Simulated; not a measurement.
# BH₄ (doublet): from Hartree-Fock to the top rungs at distance H1–H2 along a hydrogen transfer = 0.745 Å, cc-pVDZ, part 2 of 2

Gaussian basis; cc-pVDZ, core rule «outside noble gas», up to 1 orbitals frozen. The steps go on from the part before.

## 13. CASSCF and MRCISD+Q, 7 electrons in 8 orbitals

Contents of in.yaml:

```yaml
crystal:
  periodic: [false, false, false]
  atoms:
    - {symbol: H, position_ang: [-2.263773, 0.000000, 0.000000]}
    - {symbol: H, position_ang: [-1.518773, 0.000000, 0.000000]}
    - {symbol: B, position_ang: [0.217227, 0.000000, 0.000000]}
    - {symbol: H, position_ang: [0.726300, 0.000000, 1.077008]}
    - {symbol: H, position_ang: [0.726301, 0.000000, -1.077008]}
basis:
  gaussian: {orbitals: cc-pVDZ}
magnetization: {spin_polarized: false, initial_magnetization: 1}
correlation: {method: fic_mrcisd_q, electrons: outside_noble_gas, active_space: {window: {electrons: 7, orbitals: 8}, shells: [{species: B, l: s, shell: 2}, {species: B, l: p, shell: 2}, {species: H, l: s, shell: 1}]}}
```

The run is started by

```sh
dft run in.yaml --threads 1 --pin off --events-out ev --progress --plain --max-ram 4096MiB --backend cpu
```

The program printed, cut to the lines that bear on the results:

```text
Functional definition: HF
  name "HF"
  cite "Fock, Z. Phys. 61, 126 (1930) doi:10.1007/BF01340294"
  parent pbe
[...]
588 factors; integrals over basis functions are off by at most 2.2e-7 eV
[...]
mean field -730.69408484 eV, -26.8525123357 hartree, gradient 1.2e-6 eV, S^2 0.750000; 6 other end points of the search recorded, 0 dependent functions left out
reference -730.69408484 eV, -26.8525123357 hartree; 5, 4 occupied and 29, 30 virtual orbitals, 588 factors
state -732.15688413 eV, -26.9062692179 hartree
contracted CI cycle   1: correlation 0.00000000 eV, 0.0000000000 hartree, residual 1.18e1 eV
contracted CI cycle   2: correlation -1.98840614 eV, -0.0730725780 hartree, residual 2.46e0 eV
contracted CI cycle   3: correlation -2.07289441 eV, -0.0761774644 hartree, residual 5.02e-1 eV
contracted CI cycle   4: correlation -2.07659234 eV, -0.0763133610 hartree, residual 1.11e-1 eV
contracted CI cycle   5: correlation -2.07676490 eV, -0.0763197025 hartree, residual 2.54e-2 eV
contracted CI cycle   6: correlation -2.07677350 eV, -0.0763200184 hartree, residual 5.49e-3 eV
contracted CI cycle   7: correlation -2.07677387 eV, -0.0763200321 hartree, residual 1.19e-3 eV
state -732.15688413 eV, -26.9062692179 hartree; corrected -734.31078918 eV, -26.9854237687 hartree
Total energy: -734.31078918 eV, -26.9854237687 hartree
Checks for a lower state left out: starts, orbital_swaps
```

Wall time 2.9 s (1 thread of AMD EPYC 7R13, shared host).

From the report: 990 determinants; active occupations 1.98, 1.98, 1.98, 1.00, 0.02, 0.02, 0.02, 0.01.

## 14. CASSCF and NEVPT2, 7 electrons in 8 orbitals

Edit in.yaml of step 13 so:

```diff
@@ -11,2 +11,2 @@
 magnetization: {spin_polarized: false, initial_magnetization: 1}
-correlation: {method: fic_mrcisd_q, electrons: outside_noble_gas, active_space: {window: {electrons: 7, orbitals: 8}, shells: [{species: B, l: s, shell: 2}, {species: B, l: p, shell: 2}, {species: H, l: s, shell: 1}]}}
+correlation: {method: sc_nevpt2, electrons: outside_noble_gas, active_space: {window: {electrons: 7, orbitals: 8}, shells: [{species: B, l: s, shell: 2}, {species: B, l: p, shell: 2}, {species: H, l: s, shell: 1}]}}
```

Launched as before.

The program printed:

```text
Functional definition: HF
  name "HF"
  cite "Fock, Z. Phys. 61, 126 (1930) doi:10.1007/BF01340294"
  parent pbe
  exchange = exact_x
  correlation = 0
588 factors; integrals over basis functions are off by at most 2.2e-7 eV
mean field evaluation 1: about -729.9362 eV, gradient 9.6e0 eV
mean field evaluation 2: about -729.9358 eV, gradient 9.6e0 eV
mean field evaluation 4: about -730.6879 eV, gradient 5.8e-1 eV
mean field evaluation 8: about -730.6941 eV, gradient 1.0e-3 eV
mean field evaluation 16: about -729.9836 eV, gradient 7.3e-6 eV
mean field evaluation 32: about -729.9804 eV, gradient 6.1e-1 eV
mean field -730.69408484 eV, -26.8525123357 hartree, gradient 1.2e-6 eV, S^2 0.750000; 6 other end points of the search recorded, 0 dependent functions left out
reference -730.69408484 eV, -26.8525123357 hartree; 5, 4 occupied and 29, 30 virtual orbitals, 588 factors
state -732.15688413 eV, -26.9062692179 hartree
state -732.15688413 eV, -26.9062692179 hartree; corrected -733.69018155 eV, -26.9626168589 hartree
Total energy: -733.69018155 eV, -26.9626168589 hartree
Checks for a lower state left out: starts, orbital_swaps
```

It took 2 s on 1 thread of AMD EPYC 7R13, shared host.

From the report: 990 determinants; active occupations 1.98, 1.98, 1.98, 1.00, 0.02, 0.02, 0.02, 0.01.

## 15. Full CI

Edit in.yaml of step 14 so:

```diff
@@ -11,2 +11,2 @@
 magnetization: {spin_polarized: false, initial_magnetization: 1}
-correlation: {method: sc_nevpt2, electrons: outside_noble_gas, active_space: {window: {electrons: 7, orbitals: 8}, shells: [{species: B, l: s, shell: 2}, {species: B, l: p, shell: 2}, {species: H, l: s, shell: 1}]}}
+correlation: {method: fci, electrons: outside_noble_gas}
```

The run is started by

```sh
dft run in.yaml --threads 2 --pin off --events-out ev --progress --plain --max-ram 24576MiB --backend cuda --devices 0, --max-vram 18GiB
```

The program printed, cut to the lines that bear on the results:

```text
Functional definition: HF
  name "HF"
  cite "Fock, Z. Phys. 61, 126 (1930) doi:10.1007/BF01340294"
  parent pbe
[...]
588 factors; integrals over basis functions are off by at most 2.2e-7 eV
[...]
mean field -730.69408484 eV, -26.8525123357 hartree, gradient 1.2e-6 eV, S^2 0.750000; 6 other end points of the search recorded, 0 dependent functions left out
[...]
determinant -730.69408484 eV, -26.8525123357 hartree, with singles and doubles -734.25180104 eV, -26.9832559946 hartree
determinant -729.98363880 eV, -26.8264039252 hartree, with singles and doubles -733.65674912 eV, -26.9613882397 hartree
1 core orbitals not correlated: weight in the atoms' cores, before any rotation towards them, 1.000 or more for the frozen orbitals, at most 0.000 for the correlated occupied ones
reference -730.69408484 eV, -26.8525123357 hartree; 4, 3 occupied and 29, 30 virtual orbitals, 588 factors
state -734.31317445 eV, -26.9855114255 hartree
Total energy: -734.31317445 eV, -26.9855114255 hartree
```

Run time: 9.5 s. Hardware: 1 × H100 (card shared with other runs) with 2 threads of AMD EPYC 7R13, shared host; peak host memory 0.89 GiB.

From the report: 55,991,320 determinants, symmetry A1.

## 16. Natural occupations

Natural occupations of the FCI state about the gap (report; correlated orbitals 1 to 10): 1.963, 1.957, 1.956, 0.988, 0.021, 0.020, 0.019, 0.018, 0.009, 0.008. The count of effectively unpaired electrons, Σ n²(2 − n)², is 1.03; a single determinant of this spin has 1.

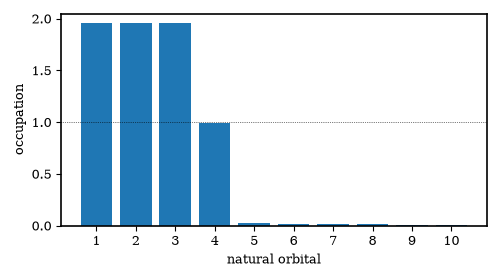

Natural occupations of the FCI state.

## 17. All levels against the top one

The yardstick is full CI for this spin, exact in this basis with these frozen cores. Rows without a time come out of other runs: HF, MP2 and CCSD of CCSD(T), CCSDT of CCSDT(Q), CASSCF and MRCISD of the multireference runs. The times of RCCSD(T), UCCSD(T) include forces.

Differences are taken before rounding.

```
          method  energy from the lowest RHF (kcal/mol)  from FCI (kcal/mol)         time
             RHF                                   0.00               +83.46             
             UHF                                  -2.41               +81.05             
            RMP2                                 -63.98               +19.48             
            UMP2                                 -64.13               +19.33             
            CISD                                 -78.90                +4.56       0.64 s
           RCCSD                                 -82.04                +1.41             
           UCCSD                                 -82.07                +1.39             
        RCCSD(T)                                 -83.13                +0.33        1.2 s
        UCCSD(T)                                 -83.13                +0.33        1.2 s
         BCCD(T)                                 -83.12                +0.33          1 s
          RCCSDT                                 -83.43                +0.03             
          UCCSDT                                 -83.43                +0.02             
       RCCSDT(Q)                                 -83.45                +0.01        4.9 s
       UCCSDT(Q)                                 -83.46                 0.00        4.4 s
         RCCSDTQ                                 -83.46                 0.00    9 s (GPU)
         UCCSDTQ                                 -83.46                 0.00   11 s (GPU)
     CASSCF pair                                 -11.68               +71.78             
     NEVPT2 pair                                 -65.16               +18.30       0.42 s
  CASSCF valence                                 -33.73               +49.73             
  NEVPT2 valence                                 -69.09               +14.37          2 s
  MRCISD valence                                 -81.62                +1.83             
MRCISD+Q valence                                 -83.40                +0.06        2.9 s
             FCI                                 -83.46                    0  9.5 s (GPU)
```

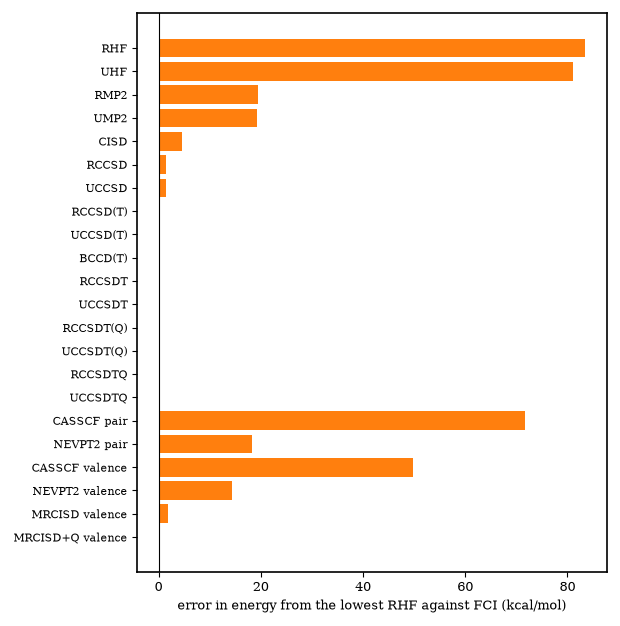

Error of each method against FCI.

Some runs used a GPU and others CPU threads alone; cost is compared among the CPU runs only.

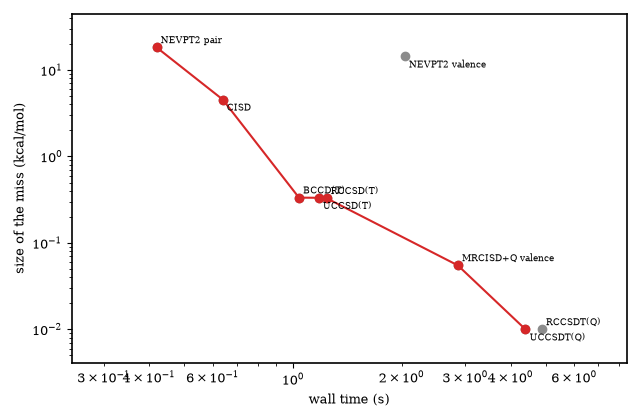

Accuracy for the time spent; red marks the levels that beat every quicker one drawn. Misses under 0.01 kcal/mol are drawn at that value. Times are from a shared host.

Not comparable, so not listed: CASSCF and MRCISD+Q, 3 electrons in 3 orbitals (they don't share determinant, frozen orbitals or solution with the rows shown, or repeat one).

## 18. Summary of results

This closing draws on all 2 parts.

| quantity | value |
| --- | --- |
| FCI below the RHF energy | -3.6191 eV |
| RMP2 from FCI | +19.48 kcal/mol |
| UMP2 from FCI | +19.33 kcal/mol |
| RCCSD from FCI | +1.41 kcal/mol |
| RCCSD(T) from FCI | +0.33 kcal/mol |
| UCCSD(T) from FCI | +0.33 kcal/mol |
| RCCSDT(Q) from FCI | +0.01 kcal/mol |
| UCCSDT(Q) from FCI | 0.00 kcal/mol |
| NEVPT2 pair from FCI | +18.30 kcal/mol |
| NEVPT2 valence from FCI | +14.37 kcal/mol |
| MRCISD+Q valence from FCI | +0.06 kcal/mol |
| levels within 1 kcal/mol (43 meV) | RCCSD(T), UCCSD(T), BCCD(T), RCCSDT, UCCSDT, RCCSDT(Q), UCCSDT(Q), RCCSDTQ, UCCSDTQ, MRCISD+Q valence |
| T1 diagnostic | 0.019 |
| effectively unpaired electrons | 1.03 |

In words: RCCSD(T) lands +0.33 kcal/mol from the yardstick (0.4 % of the correlation energy). One determinant dominates. Of the multireference levels listed MRCISD+Q valence comes nearest in total energy (+0.06 kcal/mol), which doesn't show that its space is the better one. These misses are within one basis, not against nature; the frozen cores of restricted and unrestricted runs differ, which can shift their rows.

For cost: UCCSDT(Q) gets within 0.00 kcal/mol in 4.4 s; the quickest level in the cost chart, NEVPT2 pair, takes 0.42 s and misses by 18.30 kcal/mol.
